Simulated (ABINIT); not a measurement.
# Beyond one shot: KF (Carobbiite), part 4 of 4

Wanted: G0W0 and self-consistent gaps of KF (Carobbiite), with the cost of the cycles.

ABINIT 10.8.3; LDA and many-body steps on it, plane waves. Known limits of the many-body steps: not at the basis limit; coarse k mesh.

So far. Step 20 (QSGW, cycle 6): Against the cycle before, the gap moves by −0.099 eV.

## 23. QSGW, cycle 7

This step: QSGW on LDA, plane waves, norm-conserving pseudopotentials.

run.abi reads:

```
acell 3*1.0 Angstrom
rprim 
  -0.000000000000 2.671850000000 2.671850000000
  2.671850000000 -0.000000000000 2.671850000000
  2.671850000000 2.671850000000 0.000000000000
ntypat 2
znucl 19 9
natom 2
typat 1 2
xred 
  0.000000000000 0.000000000000 0.000000000000
  0.500000000000 0.500000000000 0.500000000000
pp_dirpath "pseudos"
pseudos "K.upf, F.upf"
ecut 36
ngkpt 4 4 4
nshiftk 1
shiftk 0 0 0
kptopt 1
chksymbreak 0
istwfk *1
occopt 1
irdwfk 1
optdriver 4
nband 29
gwcalctyp 28
ecutsigx 36
symsigma 0
nkptgw 8
kptgw 
  0.0000000000 0.0000000000 0.0000000000
  0.2500000000 0.0000000000 0.0000000000
  0.5000000000 0.0000000000 0.0000000000
  0.2500000000 0.2500000000 0.0000000000
  0.5000000000 0.2500000000 0.0000000000
  -0.2500000000 0.2500000000 0.0000000000
  0.5000000000 0.5000000000 0.0000000000
  -0.2500000000 0.5000000000 0.2500000000
bdgw 
  1 14
  1 14
  1 14
  1 14
  1 14
  1 14
  1 14
  1 14
ecuteps 3.2
irdscr 1
ppmodel 1
irdqps 1
rhoqpmix 0.3
indata_prefix "in"
outdata_prefix "out"
tmpdata_prefix "tmp"
```

Run with:

```
> OMP_NUM_THREADS=1 mpirun -n 4 abinit run.abi > log
```

Numbers of over 12 decimals in the logs are rounded to 6 here.

Log:

```text
.Version 10.8.3 of ABINIT. v10.8.2 released Aug 2026.

 Symmetries : space group Fm -3 m (#225); Bravais cF (face-center cubic)
[... echo of the input left out ...]
== DATASET  1 ==================================================================
-   mpi_nproc: 4, omp_nthreads: 1 (-1 if OMP is not activated)

--- !DatasetInfo
iteration_state: {dtset: 1, }
dimensions: {natom: 2, nkpt: 8, mband: 29, nsppol: 1, nspinor: 1, nspden: 1, mpw: 2685, }
cutoff_energies: {ecut:  36.0, pawecutdg:  -1.0, }
[...]
.  kptgw no:  3; Maximum DeltaE = (   0.042  -0.045) for band index:  2
[...]
.  kptgw no:  7; Maximum DeltaE = (   0.093  -0.032) for band index:  1
.  kptgw no:  8; Maximum DeltaE = (   0.052  -0.037) for band index:  2

== END DATASET(S) ==============================================================
================================================================================

 -outvars: echo values of variables after computation  --------
           etotal      0.0000000000E+00
            nband          29
             nkpt           8
          spgroup         225
 [... the other variables as echoed above ...]

 Calculation completed.
```

Wall time 28 s (4 MPI ranks of Arm Neoverse V1, shared host); peak memory 0.95 GiB; 1.9 min of CPU time.

Numbers from this step:

```yaml
quasiparticle_gap_on_the_mesh: 11.64 eV
gap_of_the_density_functional_on_the_mesh: 5.822 eV
k_of_the_valence_top: 0, 0, 0
k_of_the_conduction_bottom: 0, 0, 0
least_direct_quasiparticle_gap_on_the_computed_points: 11.64 eV
```

Against the cycle before, the gap moves by −0.045 eV.

## 24. Screening, 4×4×4 mesh, 29 bands, screening to 87.1 eV

This step: RPA screening on LDA, plane waves, norm-conserving pseudopotentials.

run.abi reads:

```
acell 3*1.0 Angstrom
rprim 
  -0.000000000000 2.671850000000 2.671850000000
  2.671850000000 -0.000000000000 2.671850000000
  2.671850000000 2.671850000000 0.000000000000
ntypat 2
znucl 19 9
natom 2
typat 1 2
xred 
  0.000000000000 0.000000000000 0.000000000000
  0.500000000000 0.500000000000 0.500000000000
pp_dirpath "pseudos"
pseudos "K.upf, F.upf"
ecut 36
ngkpt 4 4 4
nshiftk 1
shiftk 0 0 0
kptopt 1
chksymbreak 0
istwfk *1
occopt 1
irdwfk 1
optdriver 3
nband 29
ecuteps 3.2
inclvkb 2
awtr 1
symchi 1
gwcalctyp 28
mbpt_sciss 6.325 eV
nqptdm 1
qptdm 
  0 0 0
indata_prefix "in"
outdata_prefix "out"
tmpdata_prefix "tmp"
```

Log:

```text
.Version 10.8.3 of ABINIT. v10.8.2 released Aug 2026.

 Symmetries : space group Fm -3 m (#225); Bravais cF (face-center cubic)
[... echo of the input left out ...]
== DATASET  1 ==================================================================
-   mpi_nproc: 4, omp_nthreads: 1 (-1 if OMP is not activated)

--- !DatasetInfo
iteration_state: {dtset: 1, }
dimensions: {natom: 2, nkpt: 8, mband: 29, nsppol: 1, nspinor: 1, nspden: 1, mpw: 2685, }
cutoff_energies: {ecut:  36.0, pawecutdg:  -1.0, }
[...]
[... chi0 elements left out ...]
 For q-point:  0.000010 0.000020 0.000030
  dielectric constant =   1.6643
  dielectric constant without local fields =   1.7838

  Average fulfillment of the sum rule on Im[epsilon] for q-point    1 :     39.71  [%]
[... wings left out ...]
== END DATASET(S) ==============================================================
================================================================================

 -outvars: echo values of variables after computation  --------
           etotal      0.0000000000E+00
            nband          29
             nkpt           8
          spgroup         225
 [... the other variables as echoed above ...]

 Calculation completed.
```

Wall time 2.7 s (4 MPI ranks); peak memory 0.11 GiB.

This step gave:

* ε∞ with local fields, on this mesh, along the program's q direction: 1.664
* the same without local fields: 1.784
* plasma frequency: 24.05 eV
* plane waves in the screening matrix: 65

This screening uses the functional's bands under a rigid shift, the mean opening of the cycle before.

## 25. Screening, 4×4×4 mesh, 29 bands, screening to 87.1 eV

This step: RPA screening on LDA from quasiparticle energies and orbitals, plane waves, norm-conserving pseudopotentials.

Edit run.abi of step 24 so:

```diff
@@ -29,7 +29,13 @@
 symchi 1
+irdqps 1
 gwcalctyp 28
-mbpt_sciss 6.325 eV
-nqptdm 1
+nqptdm 7
 qptdm 
-  0 0 0
+  0.2500000000 0.0000000000 0.0000000000
+  0.5000000000 0.0000000000 0.0000000000
+  0.2500000000 0.2500000000 0.0000000000
+  0.5000000000 0.2500000000 0.0000000000
+  -0.2500000000 0.2500000000 0.0000000000
+  0.5000000000 0.5000000000 0.0000000000
+  -0.2500000000 0.5000000000 0.2500000000
 indata_prefix "in"
```

mrgscr.stdin reads:

```
2
merged
q0_SCR
out_SCR
1
```

Run with:

```
> OMP_NUM_THREADS=1 mpirun -n 4 abinit run.abi > log; mrgscr < mrgscr.stdin
```

Log:

```text
.Version 10.8.3 of ABINIT. v10.8.2 released Aug 2026.

 Symmetries : space group Fm -3 m (#225); Bravais cF (face-center cubic)
[... echo of the input left out ...]
== DATASET  1 ==================================================================
-   mpi_nproc: 4, omp_nthreads: 1 (-1 if OMP is not activated)

--- !DatasetInfo
iteration_state: {dtset: 1, }
dimensions: {natom: 2, nkpt: 8, mband: 29, nsppol: 1, nspinor: 1, nspden: 1, mpw: 2685, }
cutoff_energies: {ecut:  36.0, pawecutdg:  -1.0, }
[...]
q-point number  1        q = ( 0.250000, 0.000000, 0.000000) [r.l.u.]
--------------------------------------------------------------------------------
[... chi0 elements left out ...]
  Average fulfillment of the sum rule on Im[epsilon] for q-point    2 :     65.69  [%]

--------------------------------------------------------------------------------
  q-point number  2        q = ( 0.500000, 0.000000, 0.000000) [r.l.u.]
--------------------------------------------------------------------------------
[... chi0 elements left out ...]
  Average fulfillment of the sum rule on Im[epsilon] for q-point    3 :     55.27  [%]

 [... 5 further q-points ...]
```

It took 3.9 s on 4 MPI ranks; peak memory 0.39 GiB; 15 s of CPU time.

This step gave:

```
plasma frequency                    : 24.05 eV
plane waves in the screening matrix : 65
```

This screening reads the quasiparticle levels of the cycle before.

## 26. QSGW, cycle 8

This step: QSGW on LDA, plane waves, norm-conserving pseudopotentials.

Edit run.abi of step 25 so:

```diff
@@ -23,12 +23,10 @@
 irdwfk 1
-optdriver 3
+optdriver 4
 nband 29
-ecuteps 3.2
-inclvkb 2
-awtr 1
-symchi 1
-irdqps 1
 gwcalctyp 28
-nqptdm 7
-qptdm 
+ecutsigx 36
+symsigma 0
+nkptgw 8
+kptgw 
+  0.0000000000 0.0000000000 0.0000000000
   0.2500000000 0.0000000000 0.0000000000
@@ -40,2 +38,16 @@
   -0.2500000000 0.5000000000 0.2500000000
+bdgw 
+  1 14
+  1 14
+  1 14
+  1 14
+  1 14
+  1 14
+  1 14
+  1 14
+ecuteps 3.2
+irdscr 1
+ppmodel 1
+irdqps 1
+rhoqpmix 0.3
 indata_prefix "in"
```

Run with:

```
> OMP_NUM_THREADS=1 mpirun -n 4 abinit run.abi > log
```

Log:

```text
.Version 10.8.3 of ABINIT. v10.8.2 released Aug 2026.

 Symmetries : space group Fm -3 m (#225); Bravais cF (face-center cubic)
[... echo of the input left out ...]
== DATASET  1 ==================================================================
-   mpi_nproc: 4, omp_nthreads: 1 (-1 if OMP is not activated)

--- !DatasetInfo
iteration_state: {dtset: 1, }
dimensions: {natom: 2, nkpt: 8, mband: 29, nsppol: 1, nspinor: 1, nspden: 1, mpw: 2685, }
cutoff_energies: {ecut:  36.0, pawecutdg:  -1.0, }
[...]
.  kptgw no:  3; Maximum DeltaE = (   0.036  -0.006) for band index:  1
[...]
.  kptgw no:  7; Maximum DeltaE = (   0.016  -0.076) for band index:  2
.  kptgw no:  8; Maximum DeltaE = (   0.045  -0.028) for band index:  1

== END DATASET(S) ==============================================================
================================================================================

 -outvars: echo values of variables after computation  --------
           etotal      0.0000000000E+00
            nband          29
             nkpt           8
          spgroup         225
 [... the other variables as echoed above ...]

 Calculation completed.
```

Wall time 29 s (4 MPI ranks); peak memory 0.95 GiB.

This step gave:

| Item | Value |
| --- | --- |
| quasiparticle gap on the mesh | 11.63 eV |
| gap of the density functional on the mesh | 5.822 eV |
| k of the valence top | 0, 0, 0 |
| k of the conduction bottom | 0, 0, 0 |
| least direct quasiparticle gap on the computed points | 11.63 eV |

Against the cycle before, the gap moves by −0.011 eV.

## 27. The runs together

Times are wall times on 4 MPI ranks of Arm Neoverse V1, shared host, good to a factor of about two. A run's time includes the screening step that it read.

```tsv
run	mesh	bands	screening cutoff (eV)	DFT gap (eV)	gap on the mesh (eV)	direct (eV)	ε∞ used	time
G0W0	4×4×4	29	87.1	5.822	10.024	10.024	1.94	7.1 s
QSGW, cycle 1	4×4×4	29	87.1	5.822	10.781	10.781	1.94	33 s
QSGW, cycle 2	4×4×4	29	87.1	5.822	11.925	11.925	1.69	34 s
QSGW, cycle 3	4×4×4	29	87.1	5.822	12.064	12.064	1.66	34 s
QSGW, cycle 4	4×4×4	29	87.1	5.822	11.939	11.939	1.65	34 s
QSGW, cycle 5	4×4×4	29	87.1	5.822	11.789	11.789	1.66	34 s
QSGW, cycle 6	4×4×4	29	87.1	5.822	11.690	11.690	1.66	35 s
QSGW, cycle 7	4×4×4	29	87.1	5.822	11.645	11.645	1.66	35 s
QSGW, cycle 8	4×4×4	29	87.1	5.822	11.634	11.634	1.66	36 s
```

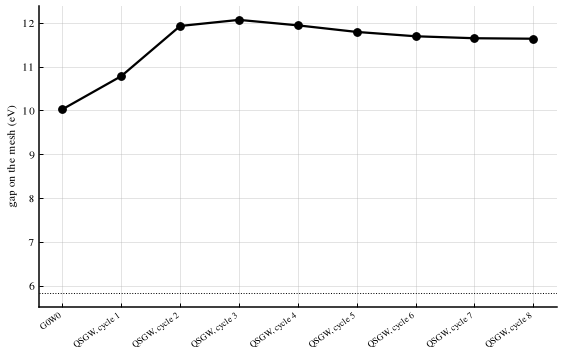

The gap through the cycles; the dotted line is the starting gap.

## 28. What came out

```
G0W0          : 10.024 eV
QSGW, cycle 1 : 10.781 eV
QSGW, cycle 2 : 11.925 eV
QSGW, cycle 3 : 12.064 eV
QSGW, cycle 4 : 11.939 eV
QSGW, cycle 5 : 11.789 eV
QSGW, cycle 6 : 11.690 eV
QSGW, cycle 7 : 11.645 eV
QSGW, cycle 8 : 11.634 eV
known limits  : not at the basis limit; coarse k mesh
```

In words: Only the bands that the input lists are updated; the others, empty or deep, keep the functional's energies or take a rigid shift. QSGW ends at 11.63 eV, +1.61 eV from G0W0, after 8 cycles that took 4.5 min beside the first screening; the last moved the gap by 0.011 eV. Bands and cutoff are finite, so the gap is not at the basis limit. The miss can reach some tenths of an eV and take either sign; the mesh is an error of its own. The 4×4×4 mesh is coarse for this cell, which bears on the long-range parts of exchange and screening. In the updated screening the q = 0 part is built from Kohn-Sham bands under a rigid shift, the other q from the quasiparticle levels.

[Paths, hosts, dates, memory and timing lines, banners, echoed tables and standing remarks are left out of the program output.]

[Logs are printed without paths, hosts, clocks, repeated set-up lines and the standing remarks that a program may print on its own settings, such as how far it seeks lower states.]

[Runs of the session that timed out or met a known fault of the program may be left out.]

[Hosts, paths, dates, database ids (printed as entryN), source tags and the programs' standing remarks are cut or masked in the printed files.]

[G0W0 gaps are taken among the corrected bands and points alone; a level outside them can change the order at an edge.]

[Where the unnamed code stands beside ABINIT at settings called matched, ABINIT's density can come from a denser mesh and the files from another edition; pairs whose starting gaps differed by over 0.03 eV were left out, so agreement reads better than it is.]
